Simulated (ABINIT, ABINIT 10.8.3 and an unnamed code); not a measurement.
# VCu3S4 (Sulvanite): one GW calculation in two programs

Aim: repeat a many-body step on VCu3S4 (Sulvanite) in a second program.

Program: ABINIT 10.8.3 and the unnamed code. Level of theory: LDA and many-body steps on it, plane waves. Results are calculated unless marked as measured.

In doubt: a PseudoDojo file used here is known to give poor structures and forces, which bears on pressures, cells, forces and phonons.

## 1. Starting point

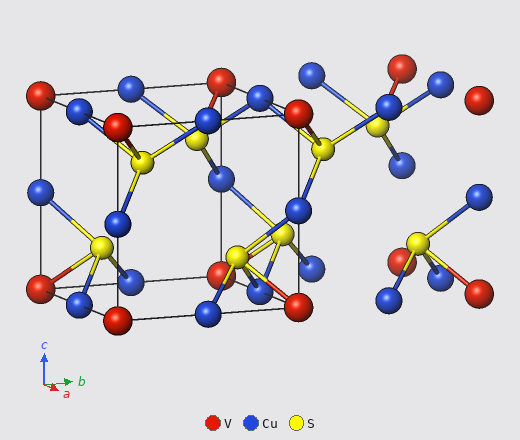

The cell as given, slightly off an axis (vanadium red, copper blue, sulfur yellow). 1×2×1 cells are drawn. Bonds to atoms that aren't drawn are left out. Some periodic images of atoms are drawn too.

The cell and positions come from the Crystallography Open Database and are kept as given unless a step says otherwise.

## 2. Empty states on the mesh, 2×2×2 mesh, 564 bands

This step: ABINIT 10.8.3; DFT, LDA, plane waves, norm-conserving pseudopotentials.

The sums over transitions need many empty states on a uniform mesh; this step solves for them.

File run.abi:

```
acell 3*1.0 Angstrom
rprim 
  5.391200000000 0.000000000000 0.000000000000
  0.000000000000 5.391200000000 0.000000000000
  0.000000000000 0.000000000000 5.391200000000
ntypat 3
znucl 23 29 16
natom 8
typat 1 2 2 2 3 3 3 3
xred 
  0.000000000000 0.000000000000 0.000000000000
  0.500000000000 0.000000000000 0.000000000000
  0.000000000000 0.500000000000 0.000000000000
  0.000000000000 0.000000000000 0.500000000000
  0.237200000000 0.237200000000 0.237200000000
  0.237200000000 0.762800000000 0.762800000000
  0.762800000000 0.762800000000 0.237200000000
  0.762800000000 0.237200000000 0.762800000000
pp_dirpath "pseudos"
pseudos "V.upf, Cu.upf, S.upf"
ecut 38
ngkpt 2 2 2
nshiftk 1
shiftk 0 0 0
kptopt 1
chksymbreak 0
iscf -2
irdden 1
istwfk *1
nband 564
nbdbuf 50
tolwfr 1e-09
nstep 60
prtvol 0
indata_prefix "in"
outdata_prefix "out"
tmpdata_prefix "tmp"
```

The run is started by

```console
$ OMP_NUM_THREADS=1 mpirun -n 4 abinit run.abi > log
```

Numbers of over 12 decimals in the logs are rounded to 6 here.

Output:

```text
.Version 10.8.3 of ABINIT. v10.8.2 released Aug 2026.

 Symmetries : space group P-4 3 m (#215); Bravais cP (primitive cubic)
[... echo of the input left out ...]
== DATASET  1 ==================================================================
-   mpi_nproc: 4, omp_nthreads: 1 (-1 if OMP is not activated)

--- !DatasetInfo
iteration_state: {dtset: 1, }
dimensions: {natom: 8, nkpt: 4, mband: 564, nsppol: 1, nspinor: 1, nspden: 1, mpw: 11872, }
cutoff_energies: {ecut:  38.0, pawecutdg:  -1.0, }
[...]
4.46870    4.46870    4.46870    4.51725    4.51726    4.51729    4.52480    4.52484
   4.52494    4.54287    4.54301    4.55799    4.57008    4.57048    4.57362    4.58129
   4.58284    4.58982    4.59915    4.60420
 prteigrs : prtvol=0 or 1, do not print more k-points.

== END DATASET(S) ==============================================================
================================================================================

 -outvars: echo values of variables after computation  --------
            nband         564
             nkpt           4
          spgroup         215
 [... the other variables as echoed above ...]

 Calculation completed.
```

The job ended after 8.1 min (4 MPI ranks of Arm Neoverse V2, shared host; peak memory 1.1 GiB).

This step gave:

```
gap                                                           : 0.9837 eV
k of the valence top                                          : 0.5, 0.5, 0.5
k of the conduction bottom                                    : 0.5, 0, 0
least direct gap                                              : 1.388 eV
k points computed                                             : 4
lowest point of the top converged band, above the valence top : 109.9593 eV
```

On this mesh the gap is 0.984 eV.

The density comes from a self-consistent run that is not shown.

## 3. Screening, 2×2×2 mesh, 237 bands, screening to 141.5 eV

The RPA dielectric matrix is built and inverted for each q.

This step: RPA screening on LDA, plane waves, norm-conserving pseudopotentials.

Changes to run.abi since step 2:

```diff
@@ -26,10 +26,11 @@
 chksymbreak 0
-iscf -2
-irdden 1
 istwfk *1
-nband 564
-nbdbuf 50
-tolwfr 1e-09
-nstep 60
-prtvol 0
+occopt 1
+irdwfk 1
+optdriver 3
+nband 237
+ecuteps 5.2
+inclvkb 2
+awtr 1
+symchi 1
 indata_prefix "in"
```

Output:

```text
.Version 10.8.3 of ABINIT. v10.8.2 released Aug 2026.

 Symmetries : space group P-4 3 m (#215); Bravais cP (primitive cubic)
[... echo of the input left out ...]
== DATASET  1 ==================================================================
-   mpi_nproc: 4, omp_nthreads: 1 (-1 if OMP is not activated)

--- !DatasetInfo
iteration_state: {dtset: 1, }
dimensions: {natom: 8, nkpt: 4, mband: 237, nsppol: 1, nspinor: 1, nspden: 1, mpw: 11872, }
cutoff_energies: {ecut:  38.0, pawecutdg:  -1.0, }
electrons: {nelect:   9.40000000E+01, charge:   0.00000000E+00, occopt:   1.00000000E+00, tsmear:   1.00000000E-02, }

 SCREENING: Calculation of the susceptibility and dielectric matrices

 Based on a program developped by R.W. Godby, V. Olevano, G. Onida, and L. Reining.
 Incorporated in ABINIT by V. Olevano, G.-M. Rignanese, and M. Torrent.
.Using double precision arithmetic ; gwpc =  8

[... cell and pseudopotentials left out ...]
--------------------------------------------------------------------------------

 ==== K-mesh for the wavefunctions ====
 Number of points in the irreducible wedge :     4
[... list of points left out ...]
 Together with 24 symmetry operations and time-reversal symmetry
 yields     8 points in the full Brillouin Zone.

 ==== Q-mesh for the screening function ====
 Number of points in the irreducible wedge :     4
[... list of points left out ...]
 Together with 24 symmetry operations and time-reversal symmetry
 yields     8 points in the full Brillouin Zone.

 setmesh: FFT mesh size selected  =    40x   40x   40
          total number of points  =        64000

 vcoul_init : cutoff-mode = AUXILIARY_FUNCTION
 q-points for optical limit:   1
     1)      0.000010    0.000020    0.000030

- screening: taking advantage of time-reversal symmetry
- Maximum band index for partially occupied states nbvw = 47
- Remaining bands to be divided among processors   nbcw = 190
- Number of bands treated by each node ~47

 Number of electrons calculated from density =   94.0000; Expected =   94.0000
 average of density, n =  0.088895
 r_s =    1.3900
 omega_plasma =   28.7603 [eV]

 calculating chi0 at frequencies [eV] :
  1    0.000000E+00    0.000000E+00
  2    0.000000E+00    2.876028E+01

--------------------------------------------------------------------------------
  q-point number  1        q = ( 0.000000, 0.000000, 0.000000) [r.l.u.]
--------------------------------------------------------------------------------
[... chi0 elements left out ...]
 For q-point:  0.000010 0.000020 0.000030
  dielectric constant =   7.7844
  dielectric constant without local fields =  10.0141

  Average fulfillment of the sum rule on Im[epsilon] for q-point    1 :     43.47  [%]
[... wings left out ...]
  q-point number  2        q = ( 0.500000, 0.000000, 0.000000) [r.l.u.]
--------------------------------------------------------------------------------
[... chi0 elements left out ...]
  Average fulfillment of the sum rule on Im[epsilon] for q-point    2 :     46.69  [%]

 [... 2 further q-points ...]
```

Wall time 2.7 min (4 MPI ranks); peak memory 2.5 GiB; 11 min of CPU time.

This step gave:

* ε∞ with local fields, on this mesh, along the program's q direction: 7.784
* the same without local fields: 10.01
* plasma frequency: 28.76 eV
* plane waves in the screening matrix: 619

Local fields lower ε∞ by 22 %. On a Γ-centred mesh this coarse the value itself is usually too large, while a short band sum pulls it down.

## 4. ABINIT, norm-conserving, Godby-Needs plasmon pole

The self-energy is evaluated for the states that the input lists, and the levels follow from it, in one-shot runs by the linearised quasiparticle equation.

This step: G0W0 on LDA, plane waves, norm-conserving pseudopotentials.

Changes to run.abi since step 3:

```diff
@@ -29,8 +29,21 @@
 irdwfk 1
-optdriver 3
+optdriver 4
 nband 237
+gwcalctyp 0
+ecutsigx 38
+symsigma 1
+nkptgw 4
+kptgw 
+  0.5000000000 0.5000000000 0.5000000000
+  0.5000000000 0.0000000000 0.0000000000
+  0.5000000000 0.5000000000 0.0000000000
+  0.0000000000 0.0000000000 0.0000000000
+bdgw 
+  45 49
+  46 49
+  45 49
+  45 49
 ecuteps 5.2
-inclvkb 2
-awtr 1
-symchi 1
+irdscr 1
+ppmodel 1
 indata_prefix "in"
```

Output:

```text
.Version 10.8.3 of ABINIT. v10.8.2 released Aug 2026.

 Symmetries : space group P-4 3 m (#215); Bravais cP (primitive cubic)
[... echo of the input left out ...]
== DATASET  1 ==================================================================
-   mpi_nproc: 4, omp_nthreads: 1 (-1 if OMP is not activated)

--- !DatasetInfo
iteration_state: {dtset: 1, }
dimensions: {natom: 8, nkpt: 4, mband: 237, nsppol: 1, nspinor: 1, nspden: 1, mpw: 11872, }
cutoff_energies: {ecut:  38.0, pawecutdg:  -1.0, }
electrons: {nelect:   9.40000000E+01, charge:   0.00000000E+00, occopt:   1.00000000E+00, tsmear:   1.00000000E-02, }

 SIGMA: Calculation of the GW corrections

 Based on a program developped by R.W. Godby, V. Olevano, G. Onida, and L. Reining.
 Incorporated in ABINIT by V. Olevano, G.-M. Rignanese, and M. Torrent.
.Using double precision arithmetic ; gwpc =  8

[... cell and pseudopotentials left out ...]
--------------------------------------------------------------------------------

 ==== K-mesh for the wavefunctions ====
 Number of points in the irreducible wedge :     4
[... list of points left out ...]
 Together with 24 symmetry operations and time-reversal symmetry
 yields     8 points in the full Brillouin Zone.

 ==== Q-mesh for screening function ====
 Number of points in the irreducible wedge :     4
[... list of points left out ...]
 Together with 24 symmetry operations and time-reversal symmetry
 yields     8 points in the full Brillouin Zone.

 vcoul_init : cutoff-mode = AUXILIARY_FUNCTION
 q-points for optical limit:   1
     1)      0.000010    0.000020    0.000030
 setmesh: FFT mesh size selected  =    60x   60x   60
          total number of points  =       216000

 Number of electrons calculated from density =   94.0000; Expected =   94.0000
 average of density, n =  0.088895
 r_s =    1.3900
 omega_plasma =   28.7603 [eV]

 === KS Band Gaps ===
  >>>> For spin  1
   Minimum direct gap =   1.3875 [eV], located at k-point      :   0.5000  0.5000  0.0000
   Fundamental gap    =   0.9836 [eV], Top of valence bands at :   0.5000  0.5000  0.5000
                                       Bottom of conduction at :   0.5000  0.0000  0.0000
 SIGMA fundamental parameters:
 PLASMON POLE MODEL  1
 number of plane-waves for SigmaX                11753
 number of plane-waves for SigmaC and W            619
 number of plane-waves for wavefunctions         11753
 number of bands                                   237
 number of independent spin polarizations            1
 number of spinorial components                      1
 number of k-points in IBZ                           4
 number of q-points in IBZ                           4
 number of symmetry operations                      24
 number of k-points in BZ                            8
 number of q-points in BZ                            8
 number of frequencies for dSigma/dE                 9
 frequency step for dSigma/dE [eV]                0.25
 number of omega for Sigma on real axis              0
 max omega for Sigma on real axis  [eV]           0.00
 zcut for avoiding poles [eV]                     0.10

 EPSILON^-1 parameters (SCR file):
 dimension of the eps^-1 matrix on file            619
 dimension of the eps^-1 matrix used               619
 number of plane-waves for wavefunctions         11753
 number of bands                                   237
 number of q-points in IBZ                           4
 number of frequencies                               2
 number of real frequencies                          1
 number of imag frequencies                          1

 matrix elements of self-energy operator (all in [eV])

 Perturbative Calculation

--- !SelfEnergy_ee
iteration_state: {dtset: 1, }
kpoint     : [   0.500,    0.500,    0.500, ]
spin       : 1
KS_gap     :    1.530
QP_gap     :    2.628
Delta_QP_KS:    1.098
data: !SigmaeeData |
     Band     E0 <VxcDFT>   SigX SigC(E0)      Z dSigC/dE  Sig(E)    E-E0       E
       45   4.198 -21.975 -26.325   4.266   0.751  -0.331 -22.038  -0.063   4.135
       46   4.198 -21.975 -26.325   4.266   0.751  -0.331 -22.038  -0.063   4.135
       47   4.198 -21.975 -26.325   4.266   0.751  -0.331 -22.038  -0.063   4.135
       48   5.728 -20.272 -15.030  -3.842   0.739  -0.353 -19.237   1.035   6.763
       49   5.728 -20.272 -15.030  -3.842   0.739  -0.353 -19.237   1.035   6.763

--- !SelfEnergy_ee
iteration_state: {dtset: 1, }
kpoint     : [   0.500,    0.000,    0.000, ]
spin       : 1
KS_gap     :    1.567
QP_gap     :    2.723
Delta_QP_KS:    1.156
data: !SigmaeeData |
     Band     E0 <VxcDFT>   SigX SigC(E0)      Z dSigC/dE  Sig(E)    E-E0       E
       46   3.615 -22.959 -27.618   4.676   0.743  -0.345 -22.947   0.012   3.627
[...]
--- !SelfEnergy_ee
iteration_state: {dtset: 1, }
kpoint     : [   0.500,    0.500,    0.000, ]
spin       : 1
KS_gap     :    1.387
QP_gap     :    2.765
Delta_QP_KS:    1.377
data: !SigmaeeData |
     Band     E0 <VxcDFT>   SigX SigC(E0)      Z dSigC/dE  Sig(E)    E-E0       E
[...]
--- !SelfEnergy_ee
iteration_state: {dtset: 1, }
kpoint     : [   0.000,    0.000,    0.000, ]
spin       : 1
KS_gap     :    1.741
QP_gap     :    2.789
Delta_QP_KS:    1.048
data: !SigmaeeData |
     Band     E0 <VxcDFT>   SigX SigC(E0)      Z dSigC/dE  Sig(E)    E-E0       E
[...]
47   3.563 -24.990 -29.071   4.457   0.734  -0.363 -24.714   0.276   3.839
       48   5.304 -23.037 -17.007  -4.210   0.728  -0.374 -21.712   1.324   6.628
       49   5.304 -23.037 -17.007  -4.210   0.728  -0.374 -21.712   1.324   6.628

 New Fermi energy :        1.814166E-01 Ha ,    4.936598E+00 eV

 === QP Band Gaps ===
  >>>> For spin  1
   Minimum direct gap =   2.6277 [eV], located at k-point      :   0.5000  0.5000  0.5000
   Fundamental gap    =   2.2144 [eV], Top of valence bands at :   0.5000  0.5000  0.5000
                                       Bottom of conduction at :   0.5000  0.0000  0.0000

== END DATASET(S) ==============================================================
================================================================================

 -outvars: echo values of variables after computation  --------
           etotal      0.0000000000E+00
            nband         237
             nkpt           4
          spgroup         215
 [... the other variables as echoed above ...]

 Calculation completed.
```

The job ended after 87 s (4 MPI ranks; peak memory 2 GiB; 5.8 min of CPU time).

Numbers from this step:

```
G0W0 gap on the mesh                         : 2.215 eV
starting gap on the mesh                     : 0.9837 eV
k of the valence top                         : 0.5, 0.5, 0.5
k of the conduction bottom                   : 0.5, 0, 0
Z at the valence top                         : 0.751
Z at the conduction bottom                   : 0.74
least direct G0W0 gap on the computed points : 2.628 eV
```

The gap on the mesh goes from 0.98 eV to 2.21 eV, a correction of +1.23 eV.

[end of part 1 of 2]

[Paths, hosts, dates, memory and timing lines, banners, echoed tables and standing remarks are left out of the program output.]

[Logs are printed without paths, hosts, clocks, repeated set-up lines and the standing remarks that a program may print on its own settings, such as how far it seeks lower states.]

[Runs of the session that timed out or met a known fault of the program may be left out.]

[Hosts, paths, dates, database ids (printed as entryN), source tags and the programs' standing remarks are cut or masked in the printed files.]

[G0W0 gaps are taken among the corrected bands and points alone; a level outside them can change the order at an edge.]

[Where the unnamed code stands beside ABINIT at settings called matched, ABINIT's density can come from a denser mesh and the files from another edition; pairs whose starting gaps differed by over 0.03 eV were left out, so agreement reads better than it is.]
